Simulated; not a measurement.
# Which phonons couple to the electrons of Ag

Silver (Ag, space group Fm3̄m, No. 225), a = 4.151 Å. Computed with PBE: phonons by linear response on 8 × 8 × 8 wavevectors and couplings interpolated to a 40 × 40 × 40 mesh, at the computed lattice constants.

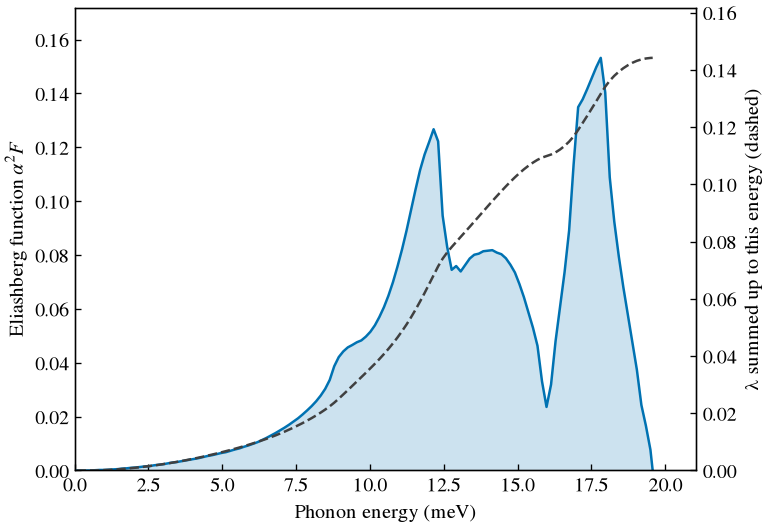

α²F counts the phonons at each energy, weighted by how strongly they scatter electrons at the Fermi level; λ is twice the integral of α²F(ω)/ω. The dashed line ends at λ = 0.14. Half of it comes from phonons under 12.4 meV, although α²F peaks at 17.8 meV: each phonon counts with one over its energy. The logarithmic mean of the phonon energies, weighted by the coupling, is 11.7 meV. The density of states at the Fermi level is 0.14 per eV, spin and cell. Halving the mesh of the coupling within this run changes λ by 2 %, so it is settled no better than that.

Run time: 2.6 min on 1 × NVIDIA GB200 (shared by up to 2 runs) with 16 threads of Arm Neoverse V2, shared host (DFPT phonons and electron-phonon coupling, PBE, Ag, 1 atom, k-mesh 24×24×24, cutoff 420 eV, q-mesh 8×8×8, dense mesh 40×40×40).
